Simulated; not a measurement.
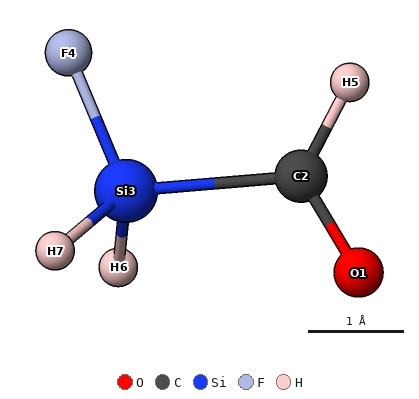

*The structure as given in the input (ball-and-stick view, seen at a tilt; atoms are numbered from 1 in the order of the input).*

Bond lengths as drawn: C–H 1.11 Å, C–O 1.21 Å, C–Si 1.92 Å, F–Si 1.60 Å and H–Si 1.48 Å.

Molecular dynamics, with input and output: CH3FOSi

- system: CH3FOSi, SMILES O=C[SiH2]F
- method: RKS r2SCAN/6-31G*

The geometry comes from this level: PBE0-D4/def2-TZVP. Figures and captions count atoms from 1; the log counts them from 0 in places.

### Input
```yaml
crystal:
  periodic: [false, false, false]
  atoms:
    - {symbol: O, position_ang: [0.583223, -1.732483, 0.865457]}
    - {symbol: C, position_ang: [0.178529, -1.135882, -0.101619]}
    - {symbol: Si, position_ang: [-0.104850, 0.753188, 0.062217]}
    - {symbol: F, position_ang: [-0.638922, 1.341154, -1.326283]}
    - {symbol: H, position_ang: [-0.019513, -1.682572, -1.052762]}
    - {symbol: H, position_ang: [-1.122375, 0.990370, 1.111028]}
    - {symbol: H, position_ang: [1.185206, 1.398127, 0.396062]}
basis:
  gaussian: {orbitals: "6-31G*"}
hamiltonian: {xc: {name: r2SCAN}}
md: {timestep: 1 fs, n_steps: 50, ensemble: nvt_langevin, temperature: 700, initial_velocities: maxwell_boltzmann, friction: 0.01, seed: 1}
```

Hardware: 2 threads of AMD EPYC, 23 GiB of memory available, shared host.

Launched with:
```bash
dft run in.yaml --threads 2 --pin off --events-out ev --progress --plain --max-ram 4352MiB
```

### What the program printed
```
Functional definition: r2SCAN
  name "r2SCAN"
  cite "Furness, Kaplan, Ning, Perdew & Sun, J. Phys. Chem. Lett. 11, 8208 (2020) doi:10.1021/acs.jpclett.0c02405"
  cite "Furness, Kaplan, Ning, Perdew & Sun, J. Phys. Chem. Lett. 11, 9248 (2020) doi:10.1021/acs.jpclett.0c03077"
  parent r2scan
  parameter k0 = 0.174
  parameter k1 = 0.065
  parameter a1 = 4.9479
  exchange = r2scan_x(k0 = k0, k1 = k1, a1 = a1)
  correlation = r2scan_c
764 factors; their error is unknown
mean field evaluation 1: about -13720.3058 eV, gradient 4.5e1 eV
mean field evaluation 2: about -13707.0549 eV, gradient 9.3e1 eV
mean field evaluation 4: about -13723.7758 eV, gradient 4.9e0 eV
mean field evaluation 8: about -13723.7573 eV, gradient 2.1e-1 eV
mean field -13723.75737659 eV, -504.3387812928 hartree, gradient 2.8e-5 eV, S^2 0.000000; 0 other end points of the search recorded, 0 dependent functions left out
the calculation of the forces begins
reference -13723.75738523 eV, -504.3387816103 hartree; 20, 20 occupied and 50, 50 virtual orbitals, 764 factors
md step     0: t =     0.00 fs  T =   600.0 K  F+E_penalty+E_count = -13723.75737659 eV  E_kin = 0.542892 eV  (25 SCF iters)
these checks for a lower state are left out or cut short: starts, cluster_reference, orbital_swaps, neighbouring_geometries, increment
764 factors; their error is unknown
mean field evaluation 16: about -13723.7480 eV, gradient 1.9e0 eV
mean field -13723.70474184 eV, -504.3368470014 hartree, gradient 1.2e-5 eV, S^2 0.000000; 0 other end points of the search recorded, 0 dependent functions left out
the calculation of the forces begins
reference -13723.70475052 eV, -504.3368473205 hartree; 20, 20 occupied and 50, 50 virtual orbitals, 764 factors
md step     1: t =     1.00 fs  T =   582.8 K  F+E_penalty+E_count = -13723.70474184 eV  E_kin = 0.527356 eV  (29 SCF iters)
[... from here on the SCF iterations and repeated set-up lines of each step are left out, up to the last step ...]
md step     2: t =     2.00 fs  T =   384.8 K  F+E_penalty+E_count = -13723.58619225 eV  E_kin = 0.348140 eV  (29 SCF iters)
md step     3: t =     3.00 fs  T =   315.6 K  F+E_penalty+E_count = -13723.50107275 eV  E_kin = 0.285598 eV  (30 SCF iters)
md step     4: t =     4.00 fs  T =   333.8 K  F+E_penalty+E_count = -13723.52155820 eV  E_kin = 0.301991 eV  (30 SCF iters)
md step     5: t =     5.00 fs  T =   444.7 K  F+E_penalty+E_count = -13723.61409870 eV  E_kin = 0.402391 eV  (30 SCF iters)
md step     6: t =     6.00 fs  T =   494.5 K  F+E_penalty+E_count = -13723.67112214 eV  E_kin = 0.447456 eV  (30 SCF iters)
md step     7: t =     7.00 fs  T =   474.4 K  F+E_penalty+E_count = -13723.64440463 eV  E_kin = 0.429245 eV  (30 SCF iters)
md step     8: t =     8.00 fs  T =   421.1 K  F+E_penalty+E_count = -13723.55810645 eV  E_kin = 0.380990 eV  (30 SCF iters)
md step     9: t =     9.00 fs  T =   308.5 K  F+E_penalty+E_count = -13723.46677556 eV  E_kin = 0.279151 eV  (30 SCF iters)
md step    10: t =    10.00 fs  T =   304.7 K  F+E_penalty+E_count = -13723.41402189 eV  E_kin = 0.275684 eV  (30 SCF iters)
md step    11: t =    11.00 fs  T =   300.0 K  F+E_penalty+E_count = -13723.41931312 eV  E_kin = 0.271441 eV  (30 SCF iters)
md step    12: t =    12.00 fs  T =   316.8 K  F+E_penalty+E_count = -13723.47369496 eV  E_kin = 0.286686 eV  (31 SCF iters)
md step    13: t =    13.00 fs  T =   391.8 K  F+E_penalty+E_count = -13723.54826967 eV  E_kin = 0.354481 eV  (30 SCF iters)
md step    14: t =    14.00 fs  T =   485.6 K  F+E_penalty+E_count = -13723.61805226 eV  E_kin = 0.439405 eV  (30 SCF iters)
md step    15: t =    15.00 fs  T =   559.2 K  F+E_penalty+E_count = -13723.64555414 eV  E_kin = 0.505970 eV  (30 SCF iters)
md step    16: t =    16.00 fs  T =   499.9 K  F+E_penalty+E_count = -13723.59131082 eV  E_kin = 0.452336 eV  (27 SCF iters)
md step    17: t =    17.00 fs  T =   391.8 K  F+E_penalty+E_count = -13723.49233006 eV  E_kin = 0.354509 eV  (30 SCF iters)
md step    18: t =    18.00 fs  T =   407.9 K  F+E_penalty+E_count = -13723.45629906 eV  E_kin = 0.369068 eV  (30 SCF iters)
md step    19: t =    19.00 fs  T =   524.6 K  F+E_penalty+E_count = -13723.52467231 eV  E_kin = 0.474640 eV  (30 SCF iters)
md step    20: t =    20.00 fs  T =   646.7 K  F+E_penalty+E_count = -13723.61899710 eV  E_kin = 0.585112 eV  (30 SCF iters)
md step    21: t =    21.00 fs  T =   698.9 K  F+E_penalty+E_count = -13723.64177348 eV  E_kin = 0.632390 eV  (30 SCF iters)
md step    22: t =    22.00 fs  T =   616.1 K  F+E_penalty+E_count = -13723.58981367 eV  E_kin = 0.557497 eV  (30 SCF iters)
md step    23: t =    23.00 fs  T =   561.1 K  F+E_penalty+E_count = -13723.51509523 eV  E_kin = 0.507664 eV  (30 SCF iters)
md step    24: t =    24.00 fs  T =   490.3 K  F+E_penalty+E_count = -13723.44864459 eV  E_kin = 0.443594 eV  (30 SCF iters)
md step    25: t =    25.00 fs  T =   498.2 K  F+E_penalty+E_count = -13723.40888739 eV  E_kin = 0.450790 eV  (30 SCF iters)
md step    26: t =    26.00 fs  T =   421.7 K  F+E_penalty+E_count = -13723.41418355 eV  E_kin = 0.381537 eV  (31 SCF iters)
md step    27: t =    27.00 fs  T =   499.6 K  F+E_penalty+E_count = -13723.45976850 eV  E_kin = 0.452005 eV  (31 SCF iters)
md step    28: t =    28.00 fs  T =   648.6 K  F+E_penalty+E_count = -13723.52957040 eV  E_kin = 0.586868 eV  (29 SCF iters)
md step    29: t =    29.00 fs  T =   733.5 K  F+E_penalty+E_count = -13723.58176207 eV  E_kin = 0.663730 eV  (29 SCF iters)
md step    30: t =    30.00 fs  T =   711.5 K  F+E_penalty+E_count = -13723.56450469 eV  E_kin = 0.643734 eV  (30 SCF iters)
md step    31: t =    31.00 fs  T =   612.6 K  F+E_penalty+E_count = -13723.45920446 eV  E_kin = 0.554254 eV  (30 SCF iters)
md step    32: t =    32.00 fs  T =   498.6 K  F+E_penalty+E_count = -13723.35377932 eV  E_kin = 0.451130 eV  (31 SCF iters)
md step    33: t =    33.00 fs  T =   525.9 K  F+E_penalty+E_count = -13723.38241066 eV  E_kin = 0.475817 eV  (31 SCF iters)
md step    34: t =    34.00 fs  T =   619.6 K  F+E_penalty+E_count = -13723.50700395 eV  E_kin = 0.560583 eV  (27 SCF iters)
md step    35: t =    35.00 fs  T =   702.2 K  F+E_penalty+E_count = -13723.60741917 eV  E_kin = 0.635370 eV  (31 SCF iters)
md step    36: t =    36.00 fs  T =   756.1 K  F+E_penalty+E_count = -13723.62512183 eV  E_kin = 0.684128 eV  (30 SCF iters)
md step    37: t =    37.00 fs  T =   732.5 K  F+E_penalty+E_count = -13723.55813922 eV  E_kin = 0.662768 eV  (30 SCF iters)
md step    38: t =    38.00 fs  T =   604.5 K  F+E_penalty+E_count = -13723.44499501 eV  E_kin = 0.546988 eV  (31 SCF iters)
md step    39: t =    39.00 fs  T =   496.0 K  F+E_penalty+E_count = -13723.33371834 eV  E_kin = 0.448813 eV  (31 SCF iters)
md step    40: t =    40.00 fs  T =   451.0 K  F+E_penalty+E_count = -13723.26495595 eV  E_kin = 0.408091 eV  (31 SCF iters)
md step    41: t =    41.00 fs  T =   424.0 K  F+E_penalty+E_count = -13723.26461220 eV  E_kin = 0.383642 eV  (31 SCF iters)
md step    42: t =    42.00 fs  T =   495.6 K  F+E_penalty+E_count = -13723.32669415 eV  E_kin = 0.448471 eV  (31 SCF iters)
md step    43: t =    43.00 fs  T =   610.4 K  F+E_penalty+E_count = -13723.42090285 eV  E_kin = 0.552286 eV  (31 SCF iters)
md step    44: t =    44.00 fs  T =   660.3 K  F+E_penalty+E_count = -13723.51423090 eV  E_kin = 0.597462 eV  (31 SCF iters)
md step    45: t =    45.00 fs  T =   605.1 K  F+E_penalty+E_count = -13723.56405831 eV  E_kin = 0.547497 eV  (30 SCF iters)
md step    46: t =    46.00 fs  T =   566.0 K  F+E_penalty+E_count = -13723.53270305 eV  E_kin = 0.512170 eV  (30 SCF iters)
md step    47: t =    47.00 fs  T =   437.6 K  F+E_penalty+E_count = -13723.43671114 eV  E_kin = 0.395968 eV  (31 SCF iters)
md step    48: t =    48.00 fs  T =   402.8 K  F+E_penalty+E_count = -13723.36641452 eV  E_kin = 0.364464 eV  (30 SCF iters)
md step    49: t =    49.00 fs  T =   419.5 K  F+E_penalty+E_count = -13723.40894074 eV  E_kin = 0.379552 eV  (30 SCF iters)
these checks for a lower state are left out or cut short: starts, cluster_reference, orbital_swaps, neighbouring_geometries, increment
764 factors; their error is unknown
mean field -13723.51863495 eV, -504.3300076994 hartree, gradient 1.2e-5 eV, S^2 0.000000; 0 other end points of the search recorded, 0 dependent functions left out
the calculation of the forces begins
reference -13723.51864365 eV, -504.3300080192 hartree; 20, 20 occupied and 50, 50 virtual orbitals, 764 factors
764 factors; their error is unknown
mean field evaluation 416: about -13723.5186 eV, gradient 3.3e-2 eV
mean field -13723.51863495 eV, -504.3300076994 hartree, gradient 1.3e-5 eV, S^2 0.000000; 1 other end points of the search recorded, 0 dependent functions left out
the calculation of the forces begins
reference -13723.51864365 eV, -504.3300080192 hartree; 20, 20 occupied and 50, 50 virtual orbitals, 764 factors
md step    50: t =    50.00 fs  T =   545.4 K  F+E_penalty+E_count = -13723.51863495 eV  E_kin = 0.493525 eV  (28 SCF iters)
```

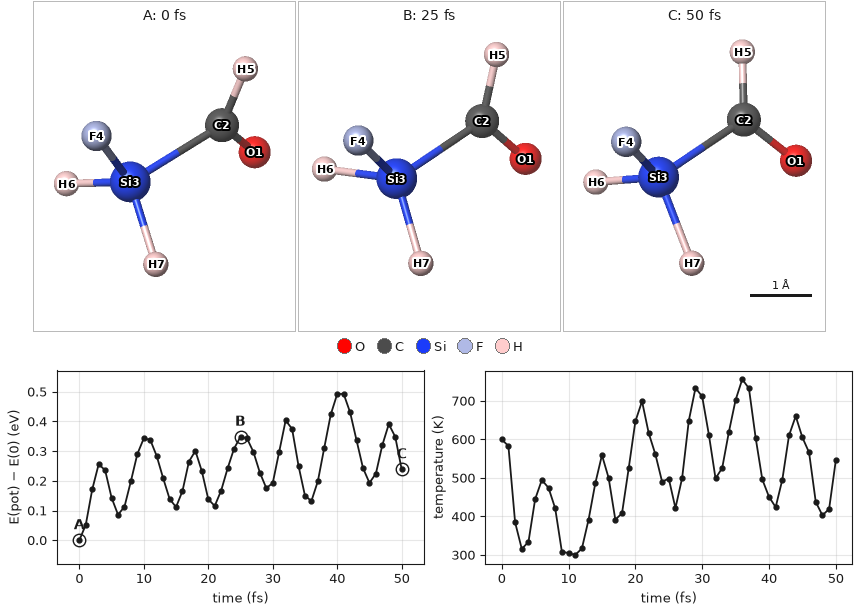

*Frames of the molecular dynamics (ball-and-stick, seen at a tilt) above the curves, on which the letters mark them.*

The trajectory kept here has 51 frames over 50 fs. The temperature starts at 600 K, ranges from 300 to 756 K and averages 565 K over the second half. The potential energy ends 0.239 eV above its first value. After an unweighted best fit of the last frame on the first, the root-mean-square displacement is 0.36 Å, and H5 has moved furthest (0.60 Å).

```
Total energy: -13723.51864365 eV, -504.3300080192 hartree
Atom 0 at     0.882476    -1.806560     1.015585 Å, force    -1.412889     0.883324    -1.703001 eV/Å
Atom 1 at     0.149413    -1.363172     0.107918 Å, force     0.968812    -0.666943     1.105207 eV/Å
Atom 2 at    -0.349962     0.520587     0.183067 Å, force     2.214416     0.205129     0.292588 eV/Å
Atom 3 at    -0.441676     1.373416    -1.195207 Å, force     0.031755    -0.447173     0.340978 eV/Å
Atom 4 at    -0.311476    -2.075112    -0.637865 Å, force     0.264534     0.161388     0.218126 eV/Å
Atom 5 at    -1.584608     0.506015     0.862608 Å, force    -1.710464     0.022584     0.538809 eV/Å
Atom 6 at     0.649385     1.114769     1.179554 Å, force    -0.356164    -0.158309    -0.792706 eV/Å
Dipole moment:    -0.277136     0.034900    -0.168436 e Å
```

### Trajectory as extended XYZ (Å, eV, eV/Å), 14 of the 51 frames kept, from step=0 to step=50
```
7
Properties=species:S:1:pos:R:3:forces:R:3 step=0 time_fs=0.0 energy=-13723.75738 temperature=600.0
O     0.5832   -1.7325    0.8655    0.3972  -0.5850   0.9465
C     0.1785   -1.1359   -0.1016   -0.3153   0.5957  -0.6696
Si   -0.1048    0.7532    0.0622    0.0757  -0.0610   0.2047
F    -0.6389    1.3412   -1.3263   -0.1781   0.1872  -0.4676
H    -0.0195   -1.6826   -1.0528   -0.0489  -0.0930  -0.2137
H    -1.1224    0.9904    1.1110   -0.0104  -0.0302   0.1137
H     1.1852    1.3981    0.3961    0.0797  -0.0137   0.0860
7
Properties=species:S:1:pos:R:3:forces:R:3 step=4 time_fs=4.0 energy=-13723.52156 temperature=333.8
O     0.6158   -1.7259    0.8707    0.2278   0.0577  -0.1614
C     0.1910   -1.1248   -0.1009   -1.1431  -0.9204  -0.6309
Si   -0.1298    0.7371    0.0610    2.6473  -0.0727  -1.7779
F    -0.6303    1.3568   -1.3293   -0.1817   0.0868  -0.3196
H    -0.2031   -1.7116   -1.0301    0.6665   0.4389   0.7446
H    -1.0516    0.9422    1.0374   -2.2291   0.3743   2.1823
H     1.1596    1.3584    0.4597    0.0122   0.0353  -0.0370
7
Properties=species:S:1:pos:R:3:forces:R:3 step=8 time_fs=8.0 energy=-13723.55811 temperature=421.1
O     0.6512   -1.7211    0.8789   -0.1329   0.5888  -1.3151
C     0.1910   -1.1341   -0.1090   -0.7444  -0.5931   1.5248
Si   -0.1435    0.7243    0.0512   -0.1354   0.5126   1.6865
F    -0.6243    1.3679   -1.3373   -0.1484   0.0745  -0.1397
H    -0.3030   -1.6869   -0.9347    0.4100  -0.4872  -0.3339
H    -1.2156    0.9193    1.2077    0.8533  -0.2300  -1.2687
H     1.1333    1.3224    0.5316   -0.1022   0.1344  -0.1539
7
Properties=species:S:1:pos:R:3:forces:R:3 step=12 time_fs=12.0 energy=-13723.47370 temperature=316.8
O     0.6823   -1.7249    0.8829   -0.2242   0.9337  -1.3118
C     0.1769   -1.1531   -0.0969   -0.4976  -1.1871   1.6050
Si   -0.1583    0.7097    0.0519   -1.2767   0.2270   1.4452
F    -0.6236    1.3821   -1.3428    0.0287  -0.1068   0.2776
H    -0.3299   -1.7792   -0.8637    0.3124  -0.0845  -0.4106
H    -1.2845    0.8615    1.2263    1.1623  -0.1973  -1.6089
H     1.0613    1.2920    0.5890    0.4952   0.4150   0.0034
7
Properties=species:S:1:pos:R:3:forces:R:3 step=15 time_fs=15.0 energy=-13723.64555 temperature=559.2
O     0.6980   -1.7272    0.8816   -0.0190   0.8075  -0.5798
C     0.1618   -1.1692   -0.0767   -0.6467  -1.8164   0.3689
Si   -0.1683    0.6985    0.0587   -0.0678   0.0733  -0.3079
F    -0.6230    1.3891   -1.3369    0.1399  -0.2088   0.3680
H    -0.3283   -1.8715   -0.8435    0.4705   0.7897   0.1012
H    -1.2195    0.8064    1.0760   -0.4681   0.0171   0.0789
H     1.0171    1.3072    0.6376    0.5912   0.3377  -0.0293
7
Properties=species:S:1:pos:R:3:forces:R:3 step=19 time_fs=19.0 energy=-13723.52467 temperature=524.6
O     0.7168   -1.7330    0.8773    0.9780  -0.5061   1.6362
C     0.1426   -1.2102   -0.0355   -0.5878   0.5282  -1.2512
Si   -0.1807    0.6818    0.0621    2.0509   0.2383  -1.4543
F    -0.6146    1.3983   -1.3261    0.2234  -0.2457   0.1671
H    -0.2597   -1.8717   -0.8231   -0.2765  -0.0431  -0.6042
H    -1.2376    0.7453    0.9270   -2.3012   0.2013   1.8220
H     0.9917    1.3643    0.6993   -0.0868  -0.1729  -0.3156
7
Properties=species:S:1:pos:R:3:forces:R:3 step=23 time_fs=23.0 energy=-13723.51510 temperature=561.1
O     0.7442   -1.7441    0.8863    0.9541  -0.7388   1.9197
C     0.1195   -1.2448    0.0015   -0.3476   0.6352  -2.3495
Si   -0.1900    0.6567    0.0631   -1.8312   0.4960   1.2656
F    -0.6072    1.4117   -1.3098    0.2842  -0.3746   0.1108
H    -0.2107   -1.8958   -0.8570   -0.2872   0.1889   0.0741
H    -1.5162    0.6860    0.9879    1.5176   0.1054  -0.8317
H     0.9754    1.3716    0.6941   -0.2899  -0.3122  -0.1890
7
Properties=species:S:1:pos:R:3:forces:R:3 step=27 time_fs=27.0 energy=-13723.45977 temperature=499.6
O     0.7814   -1.7631    0.9231   -1.0938   0.6036  -0.9669
C     0.1052   -1.2684    0.0125    1.3959  -0.5410  -0.1095
Si   -0.2133    0.6330    0.0758   -2.5627  -0.0325   0.8495
F    -0.5932    1.4176   -1.2944    0.2318  -0.4924   0.1493
H    -0.2356   -1.9109   -0.8654   -0.0278   0.1991   0.6299
H    -1.5922    0.6257    0.9618    1.7502   0.1957  -0.8431
H     0.9266    1.3232    0.6721    0.3064   0.0676   0.2908
7
Properties=species:S:1:pos:R:3:forces:R:3 step=31 time_fs=31.0 energy=-13723.45920 temperature=612.6
O     0.8021   -1.7799    0.9521   -1.6630   1.0127  -2.0557
C     0.1125   -1.2955    0.0169    1.8805  -0.0818   1.9405
Si   -0.2461    0.6089    0.0962    1.3204  -0.2339  -1.7005
F    -0.5691    1.4227   -1.2714    0.1203  -0.4850   0.0051
H    -0.3064   -1.9339   -0.7692   -0.1617  -0.5783  -0.2807
H    -1.4266    0.6136    0.8115   -2.0225   0.1743   1.5851
H     0.8991    1.2684    0.6834    0.5260   0.1920   0.5063
7
Properties=species:S:1:pos:R:3:forces:R:3 step=35 time_fs=35.0 energy=-13723.60742 temperature=702.2
O     0.8139   -1.7880    0.9658   -0.9310   0.7783  -1.5337
C     0.1415   -1.3158    0.0346    0.0659  -0.6152   0.9981
Si   -0.2736    0.5884    0.1123    1.2597   0.2342  -0.3277
F    -0.5346    1.4212   -1.2491    0.0258  -0.4236  -0.1315
H    -0.4002   -2.0062   -0.6927    0.5413   0.2281   0.2898
H    -1.5086    0.6566    0.8536   -0.7083  -0.0233   0.6371
H     0.9021    1.2354    0.7727   -0.2534  -0.1785   0.0679
7
Properties=species:S:1:pos:R:3:forces:R:3 step=38 time_fs=38.0 energy=-13723.44499 temperature=604.5
O     0.8163   -1.7928    0.9642    0.6065   0.0637   0.3116
C     0.1669   -1.3327    0.0540   -1.5053   0.1711  -0.2762
Si   -0.2870    0.5756    0.1247   -0.4796   0.4391   1.5837
F    -0.5076    1.4178   -1.2302   -0.0222  -0.2981  -0.1967
H    -0.4041   -2.0350   -0.6144    0.3578   0.1098  -0.2318
H    -1.6846    0.6830    0.9681    1.6977  -0.2485  -0.9497
H     0.9011    1.1849    0.8623   -0.6549  -0.2371  -0.2410
7
Properties=species:S:1:pos:R:3:forces:R:3 step=42 time_fs=42.0 energy=-13723.32669 temperature=495.6
O     0.8243   -1.8029    0.9712    1.6876  -0.4079   1.6959
C     0.1801   -1.3514    0.0779   -2.2566   1.0334  -1.0664
Si   -0.3087    0.5647    0.1460   -1.4113  -0.3560   1.4281
F    -0.4750    1.4046   -1.2133   -0.0204  -0.1440  -0.2066
H    -0.3843   -2.0607   -0.5475   -0.0643  -0.2245  -0.8315
H    -1.7420    0.6546    0.9929    1.8537  -0.2253  -1.1786
H     0.7837    1.1048    0.9598    0.2113   0.3243   0.1592
7
Properties=species:S:1:pos:R:3:forces:R:3 step=46 time_fs=46.0 energy=-13723.53270 temperature=566.0
O     0.8530   -1.8084    0.9956    0.3273   0.2601   0.0899
C     0.1738   -1.3559    0.0976   -1.3106  -0.3320  -0.4387
Si   -0.3316    0.5467    0.1684    1.1114  -0.7463  -0.5043
F    -0.4545    1.3850   -1.2029    0.0505  -0.2071  -0.0072
H    -0.3758   -2.0973   -0.5817    0.4997   0.5110   0.0683
H    -1.5652    0.5828    0.8712   -1.4220  -0.0550   0.4856
H     0.6660    1.0665    1.0684    0.7437   0.5693   0.3064
7
Properties=species:S:1:pos:R:3:forces:R:3 step=50 time_fs=50.0 energy=-13723.51864 temperature=545.4
O     0.8825   -1.8066    1.0156   -1.4129   0.8833  -1.7030
C     0.1494   -1.3632    0.1079    0.9688  -0.6669   1.1052
Si   -0.3500    0.5206    0.1831    2.2144   0.2051   0.2926
F    -0.4417    1.3734   -1.1952    0.0318  -0.4472   0.3410
H    -0.3115   -2.0751   -0.6379    0.2645   0.1614   0.2181
H    -1.5846    0.5060    0.8626   -1.7105   0.0226   0.5388
H     0.6494    1.1148    1.1796   -0.3562  -0.1583  -0.7927
```

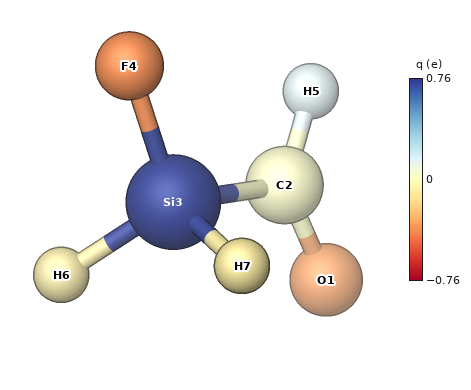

*Mulliken charges, as the colour of each atom (ball-and-stick view, seen at a tilt; atoms are numbered from 1 in the order of the input).*

By element: O −0.35, C +0.01, Si +0.72, F −0.38 and H −0.08 to +0.15 e.

### Summary

```json
{"quantity": "outcome", "value": "finished"}
{"quantity": "mean temperature over the second half", "value": "565 K"}
{"quantity": "trajectory", "value": "50 steps, 50 fs"}
{"quantity": "ensemble", "value": "nvt_langevin"}
{"quantity": "temperature in the input", "value": "700 K"}
{"quantity": "time step", "value": "1 fs"}
{"quantity": "potential energy (last step)", "value": "−13723.5186 eV"}
{"quantity": "SCF solution under orbital rotations (last step)", "value": "stable"}
{"quantity": "largest force (length of the vector) (last step)", "value": "2.383 eV/Å"}
{"quantity": "dipole moment (last step)", "value": "1.57 D"}
{"quantity": "wall time", "value": "64 s (CPU time 2 min)"}
{"quantity": "peak memory", "value": "0.34 GiB"}
```

So short a trajectory is not equilibrated. The logged temperature at the start can lie below the typed one, since it is counted over all degrees of freedom.
